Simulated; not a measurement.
# PPbS3 (P2_1/c): G0W0 under other settings

A base run on PPbS3 (P2_1/c), then changed inputs.

Method: G0W0 on LDA, plane waves, PAW.

## Step 1: Set-up

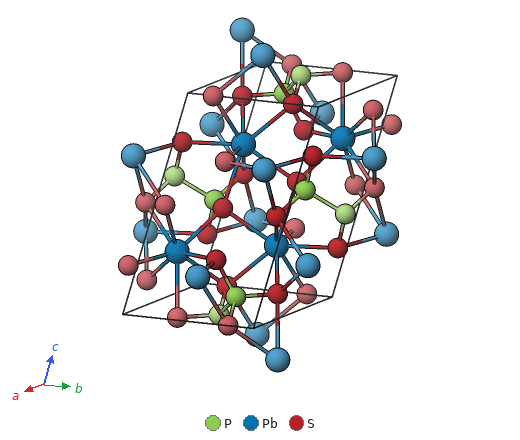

Start, viewed slightly off an axis; phosphorus green, lead blue, sulfur red. Some periodic images of atoms are drawn too.

The cell and positions are those that the Materials Project relaxed with its own functionals (PBE, PBE+U or r2SCAN), kept fixed. Spin-orbit coupling is left out unless a step names it. The default PAW set here is soft_2. Its files were made with PBE.

## Step 2: The base run: 2×2×2 mesh, 429 empty bands, screening to 54 eV

G0W0 replaces the xc potential by the self-energy, built once from these orbitals. Only a window of levels is corrected, while the sums run over the empty bands that the input names.

input.yaml reads:

```yaml
crystal:
  lattice:
    - [6.7201288317, 0.0, 0.0]
    - [0.0, 7.54168117, 0.0]
    - [-6.4445218151, 0.0, 9.405765524]
  atoms:
    - { symbol: P, position: [0.37214592, 0.39146235, 0.93454498] }
    - { symbol: P, position: [0.37214592, 0.10853765, 0.43454498] }
    - { symbol: P, position: [0.62785408, 0.60853765, 0.06545502] }
    - { symbol: P, position: [0.62785408, 0.89146235, 0.56545502] }
    - { symbol: Pb, position: [0.28345885, 0.87921129, 0.74889523] }
    - { symbol: Pb, position: [0.71654115, 0.37921129, 0.75110477] }
    - { symbol: Pb, position: [0.71654115, 0.12078871, 0.25110477] }
    - { symbol: Pb, position: [0.28345885, 0.62078871, 0.24889523] }
    - { symbol: S, position: [0.77680233, 0.80977658, 0.46243223] }
    - { symbol: S, position: [0.41051231, 0.79992893, 0.05934958] }
    - { symbol: S, position: [0.41051231, 0.70007107, 0.55934958] }
    - { symbol: S, position: [0.22319767, 0.30977658, 0.03756777] }
    - { symbol: S, position: [0.1348319, 0.49586517, 0.74069272] }
    - { symbol: S, position: [0.1348319, 0.00413483, 0.24069272] }
    - { symbol: S, position: [0.58948769, 0.20007107, 0.94065042] }
    - { symbol: S, position: [0.22319767, 0.19022342, 0.53756777] }
    - { symbol: S, position: [0.8651681, 0.50413483, 0.25930728] }
    - { symbol: S, position: [0.58948769, 0.29992893, 0.44065042] }
    - { symbol: S, position: [0.8651681, 0.99586517, 0.75930728] }
    - { symbol: S, position: [0.77680233, 0.69022342, 0.96243223] }
kpoints:
  mp_grid: { grid: [2, 2, 2] }
hamiltonian:
  xc: lda
scf:
  occupations: { method: fixed }
gw:
  n_empty_bands: 429
  ecut_chi: 54
  qp_bands: [v4, c4]
  qp_kpoints: band_edges
  screening: { model: contour_deformation }
```

Run with:

```sh
$ dft run input.yaml --threads 24 --pin off --max-ram 82944MiB --backend cuda --events-out ev --progress --plain --runs-dir out --devices 1 --max-vram 78GiB
```

Numbers of over 12 decimals in the logs are rounded to 6 here.

The program printed:

```text
GPUs: using 1 of 1 available (devices: 1).
Engine: dft, aarch64-unknown-linux-gnu
Pseudopotentials: kind: paw
Pseudopotential: P, paw, valence charge 5, recommended cutoff 420 eV (normal), P.paw
Pseudopotential: Pb, paw, valence charge 14, recommended cutoff 420 eV (normal), Pb.paw
Pseudopotential: S, paw, valence charge 6, recommended cutoff 420 eV (normal), S.paw
Functional definition: SPW92
  exchange = slater_x
  correlation = pw_c
[...]
Crystal: 20 atoms, lattice volume = 476.694 Å³
Basis set: ecut = 420 eV, 9317 PW (Γ)
Bands: 94, of which v1, the nominal top of the filled ones, is band 74 counted from 1 (73 counted from 0)
Symmetry: 4 space group operations
Space group: P21/c (ITA 14), of the structure as read, at distance tolerance 7.8e-5 Å
k-points: 8
Non-local potential: P, projectors of the file, l = 0: 2, l = 1: 2, l = 2: 2
Non-local potential: Pb, projectors of the file, l = 0: 2, l = 1: 2, l = 2: 2, l = 3: 2
Non-local potential: S, projectors of the file, l = 0: 2, l = 1: 2, l = 2: 2
PAW form: soft (Blöchl's): semilocal exchange-correlation on the pseudo side does not see the compensation charge
PAW frozen core: P, regenerated for the run's functional, and the local potential with it (the file was generated under x = pbe(κ = 0.804, μ = 0.219515), c = pbe(β = 0.066725))
PAW frozen core: Pb, regenerated for the run's functional, and the local potential with it (the file was generated under x = pbe(κ = 0.804, μ = 0.219515), c = pbe(β = 0.066725))
PAW frozen core: S, regenerated for the run's functional, and the local potential with it (the file was generated under x = pbe(κ = 0.804, μ = 0.219515), c = pbe(β = 0.066725))
PAW one-centre angular grid: P, 110 points (default); XC on 64 Gauss nodes
PAW one-centre angular grid: Pb, 590 points (default); XC on 64 Gauss nodes
PAW one-centre angular grid: S, 110 points (default); XC on 64 Gauss nodes
Initial density: superposition of atomic densities (neutral atoms: chi_scale 0, normalization atom), corrected by the library's trained network
Initial wavefunctions: pseudopotential atomic-orbital guess
[...]
Functional: x = slater, c = lda
SCF iter   1: F=—  HF=-59756.075999 eV  |F-HF|=—  |Δ(HF+E_count)|=         —  Δρ=5.93e-3  dr2=2.03e-1  ethr=1.77e-3  ⟨swp⟩=5.9  Hψ=2982  notcnv=0  defer=138
preconditioner: auto → Resta (q_TF=auto, 2.245 Å⁻¹)  ε∞=3.9  [insulator: Δε(μ)=2.178 eV  Ē_g=12.117 eV  n_scr=94 (ndim 8)  ℏωp=20.7 eV  f_vac=0.012  ε∞_Penn≈3.9]
SCF iter   2: F=—  HF=-59756.016216 eV  |F-HF|=—  |Δ(HF+E_count)|=   5.98e-2  Δρ=2.85e-3  dr2=3.39e-2  ethr=1.37e-4  ⟨swp⟩=2.1  Hψ=1174  notcnv=0  defer=144
SCF iter   3: F=—  HF=-59756.006671 eV  |F-HF|=—  |Δ(HF+E_count)|=   9.54e-3  Δρ=7.94e-4  dr2=3.46e-3  ethr=2.29e-5  ⟨swp⟩=3.6  Hψ=1197  notcnv=0  defer=144
SCF iter   4: F=—  HF=-59756.005994 eV  |F-HF|=—  |Δ(HF+E_count)|=   6.77e-4  Δρ=1.95e-4  dr2=2.37e-4  ethr=2.34e-6  ⟨swp⟩=2.2  Hψ=1019  notcnv=0  defer=144
SCF iter   5: F=—  HF=-59756.006010 eV  |F-HF|=—  |Δ(HF+E_count)|=   1.61e-5  Δρ=5.31e-5  dr2=2.52e-5  ethr=1.60e-7  ⟨swp⟩=2.9  Hψ=1406  notcnv=0  defer=144
SCF iter   6: F=—  HF=-59756.006010 eV  |F-HF|=—  |Δ(HF+E_count)|=   1.81e-8  Δρ=1.77e-5  dr2=2.42e-6  ethr=1.70e-8  ⟨swp⟩=2.0  Hψ=955  notcnv=0  defer=144
SCF iter   7: F=-59756.006011 eV  HF=-59756.006011 eV  |F-HF|=1.85e-8  |Δ(HF+E_count)|=   7.67e-7  Δρ=3.26e-6  dr2=8.24e-8  ethr=6.76e-11  ⟨swp⟩=12.9  Hψ=4633  notcnv=0
SCF 1 converged in 7 iterations: F = -59756.006011 eV  dr2 = 8.24e-8
[...]
NSCF: frozen V_eff on 8 k-points
[...]
NSCF: frozen V_eff on 8 k-points
G₀W₀ screening: q 1/8
[... further progress lines ...]
[...]
NSCF: frozen V_eff on 1 k-points
[...]
SCF converged after 7 iterations
[...]
0    78      8.2430    -8.8243    -3.6741   -13.3831  0.7767     9.1406     9.1276  root
     1    71      4.9979   -17.7639     2.4705   -15.2230  0.7425     4.9274     4.9275  root
     1    72      4.9979   -17.7639     2.4705   -15.2230  0.7425     4.9274     4.9275  root
     1    73      5.1339   -17.7427     2.3810   -15.3188  0.7443     5.0911     5.0911  root
     1    74      5.1339   -17.7427     2.3810   -15.3188  0.7443     5.0911     5.0911  root
     1    75      8.0417    -8.6395    -3.5506   -13.0552  0.7788     8.9188     8.9067  root
     1    76      8.0417    -8.6395    -3.5506   -13.0552  0.7788     8.9188     8.9067  root
     1    77      8.2289    -8.9650    -3.6588   -13.5201  0.7757     9.1385     9.1251  root
[...]
7    75      8.0922    -8.9323    -3.4413   -13.1953  0.7778     8.9249     8.9138  root
     7    76      8.0922    -8.9323    -3.4413   -13.1953  0.7778     8.9249     8.9138  root
     7    77      8.4362    -8.3660    -3.6521   -12.8492  0.7764     9.2793     9.2672  root
     7    78      8.4362    -8.3660    -3.6521   -12.8492  0.7764     9.2793     9.2672  root
```

Elapsed: 6.7 s, on 1 × NVIDIA GB200 (shared by 2 runs) with 24 threads of Arm Neoverse V2, shared host; peak memory 2.4 GiB.

This step gave:

```yaml
bands_summed: 503
rpa_eps_infinity_on_this_mesh_eigenvalues: 7.638, 7.951, 8.192
plane_waves_in_the_screening_matrix: 423
q_points_in_the_mesh: 8
g0w0_gap_on_the_mesh: 3.036 eV
k_of_the_valence_top: 0, -0.5, 0
k_of_the_conduction_bottom: -0.5, 0, 0
starting_gap_on_the_mesh: 2.249 eV
z_at_the_valence_top: 0.7500
z_at_the_conduction_bottom: 0.7809
least_direct_g0w0_gap_on_the_computed_points: 3.064 eV
```

The gap on the mesh goes from 2.25 eV to 3.04 eV, a correction of +0.79 eV. Between the two edge states, bare exchange in place of the xc potential would open the gap by 6.22 eV, and correlation takes back 5.43 eV.

## Step 3: Variant: static remainder

This step: G0W0 on LDA, plane waves, norm-conserving pseudopotentials.

input.yaml: that of step 2 with these lines changed.

```diff
@@ -30,2 +30,3 @@
   xc: lda
+  pseudopotentials: { kind: nc }
 scf:
@@ -33,4 +34,4 @@
 gw:
-  n_empty_bands: 429
-  ecut_chi: 54
+  n_empty_bands: 503
+  ecut_chi: 100
   qp_bands: [v4, c4]
@@ -38 +39,2 @@
   screening: { model: contour_deformation }
+  static_remainder: true
```

The program printed:

```text
Warning: gw takes pair_densities: pseudo, which can misplace gaps by tens of per cent, since gw.static_remainder lacks the terms of the atoms
GPUs: using 1 of 1 available (devices: 1).
[...]
Crystal: 20 atoms, lattice volume = 476.694 Å³
Basis set: ecut = 761.918815 eV, 22749 PW (Γ)
Bands: 94, of which v1, the nominal top of the filled ones, is band 74 counted from 1 (73 counted from 0)
[... 1 set-up line as in the run before ...]
[...]
k-points: 8
[...]
SCF iter   1: F=—  HF=-12026.562522 eV  |F-HF|=—  |Δ(HF+E_count)|=         —  Δρ=3.75e-2  dr2=8.41e0  ethr=3.10e-3  ⟨swp⟩=6.1  Hψ=3103  notcnv=0  defer=133
[...]
SCF iter   9: F=-12023.910130 eV  HF=-12023.910130 eV  |F-HF|=1.84e-8  |Δ(HF+E_count)|=   8.34e-9  Δρ=1.96e-6  dr2=2.67e-8  ethr=6.76e-11  ⟨swp⟩=16.0  Hψ=4773  notcnv=0
SCF 1 converged in 9 iterations: F = -12023.910130 eV  dr2 = 2.67e-8
[...]
NSCF: frozen V_eff on 8 k-points
[...]
G₀W₀ screening: q 1/8
[... further progress lines ...]
[...]
SCF converged after 9 iterations
Free energy (F): -12023.910130 eV
[...]
Internal energy: -12023.910130 eV  (E = F + TS)
E sigma→0 (E₀):  -12023.910130 eV
Fermi energy:    5.325008 eV
[...]
0    78      8.3628    -7.3824    -3.7510   -11.2887  0.7722     8.5185     8.5182  root
     1    71      5.1195   -15.7675     2.1243   -12.8333  0.7354     4.2962     4.3096  root
     1    72      5.1195   -15.7675     2.1243   -12.8333  0.7354     4.2962     4.3096  root
     1    73      5.2569   -15.7055     2.0373   -12.8674  0.7371     4.4436     4.4561  root
     1    74      5.2569   -15.7055     2.0373   -12.8674  0.7371     4.4436     4.4561  root
     1    75      8.1599    -7.4060    -3.5378   -11.0781  0.7748     8.2945     8.2942  root
     1    76      8.1599    -7.4060    -3.5378   -11.0781  0.7748     8.2945     8.2942  root
     1    77      8.3466    -7.4201    -3.7246   -11.3049  0.7711     8.5072     8.5069  root
[...]
7    75      8.2080    -7.5346    -3.4334   -11.0621  0.7737     8.3022     8.3020  root
     7    76      8.2080    -7.5346    -3.4334   -11.0621  0.7737     8.3022     8.3020  root
     7    77      8.5544    -7.0016    -3.7189   -10.8710  0.7721     8.7052     8.7049  root
     7    78      8.5544    -7.0016    -3.7189   -10.8710  0.7721     8.7052     8.7049  root
```

Elapsed: 11 s, on 1 × NVIDIA GB200 (shared by 2 runs) with 24 threads; peak memory 4.7 GiB; 42 s of CPU time.

Against the base:

| setting | base | variant |
| --- | --- | --- |
| files | default PAW | norm-conserving |
| empty bands | 429 | 503 |
| screening cutoff (eV) | 54 | 100 |
| static remainder | - | true |

```csv
quantity,variant,base
starting gap on the mesh,2.244,2.249
G0W0 gap on the mesh,3.155,3.036
least direct G0W0 gap on the computed points,3.201,3.064
Z at the valence top,0.743,0.750
Z at the conduction bottom,0.777,0.781
```

## Step 4: What came out

| Item | Value |
| --- | --- |
| base | 3.04 eV, 6.7 s |
| static remainder | 3.16 eV, 11 s |

In words: Static remainder: the gap moves by +0.12 eV (the plane-wave cutoff goes from 420 to 761.919 eV); such settings are too crude to quote. The variant differs from the base in files, empty bands, screening cutoff and static remainder together, so the change can't be laid to one of them. This option needs pseudo pair densities, which the log warns can misplace gaps. All runs here use a coarse mesh and modest cutoffs; they test settings and are not final values. The 2×2×2 mesh is coarse for this cell (its supercell is 13 Å along the shortest edge). The RPA ε∞ on it, from the LDA start, is 7.64, 7.95 and 8.19; such meshes misread the long-range screening, most where the gap is narrow. Where an edge is built on 6p states of lead, bismuth or thallium, scalar-relativistic gaps usually stand too wide, by a few tenths to over one eV. The many-body steps are scalar-relativistic: spin-orbit coupling is not in them.

[Paths, hosts, dates, memory and timing lines, banners, echoed tables and standing remarks are left out of the program output.]

[Logs are printed without paths, hosts, clocks, repeated set-up lines and the standing remarks that a program may print on its own settings, such as how far it seeks lower states.]

[Runs of the session that timed out or met a known fault of the program may be left out.]

[Cells called generated may have been cut or substituted from an entry of the Crystallography Open Database or the Materials Project.]

[Hosts, paths, dates, database ids (printed as entryN), source tags and the programs' standing remarks are cut or masked in the printed files.]
